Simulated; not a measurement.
# Phonons of KF

KF in the cubic space group Pm3̄m; a = 3.081 Å. The plot shows phonons computed with LDA by density-functional perturbation theory on 4 × 4 × 4 wavevectors (a plane-wave cutoff of 420 eV and 8 × 8 × 8 k-points). The density of states is smoothed a little.

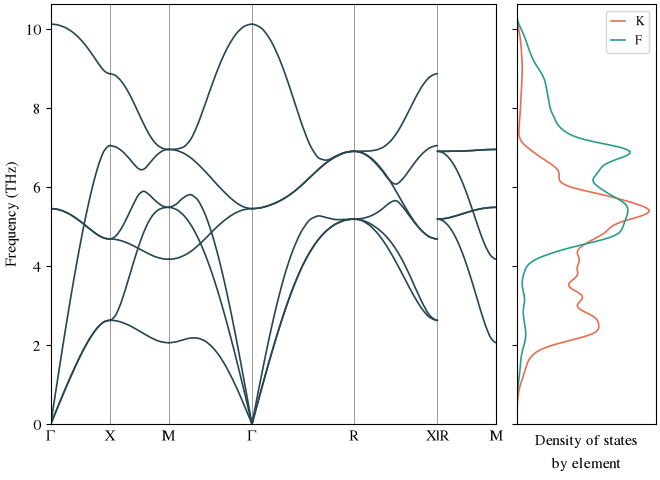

## Read from the plot

1. What is the highest frequency on the path, in THz and in cm⁻¹?
2. What do the slopes of the acoustic branches at Γ tell?
3. How many atoms does the primitive cell hold, judging by the number of branches?
4. Which of the acoustic branches coincide along a line from Γ?

## Answers

1. 10.12 THz, which is 338 cm⁻¹.
2. The slopes of the acoustic branches next to Γ give speeds of sound towards X of 2.2 km/s for the two transverse waves and 6.0 km/s for the longitudinal one.
3. Two: there are 6 branches, three for each atom.
4. Along Γ–X, for example, the two lowest branches coincide: they are the transverse acoustic pair, which reaches 2.63 THz at X.

In the lowest 30 % of the frequency range K has 87 % of the density of states, in the highest quarter F has 84 %. Close to Γ the long-range electric field of the longitudinal optical vibrations matters: towards X the highest mode starts at 10.12 THz, while without that field no zone-centre mode would lie above 5.45 THz.

KF normally takes another structure (Fm3̄m).

Run time: 78 s on 2 threads of Arm Neoverse V2, shared host (DFPT phonons, LDA, KF, 2 atoms, k-mesh 8×8×8, cutoff 420 eV, q-mesh 4×4×4).
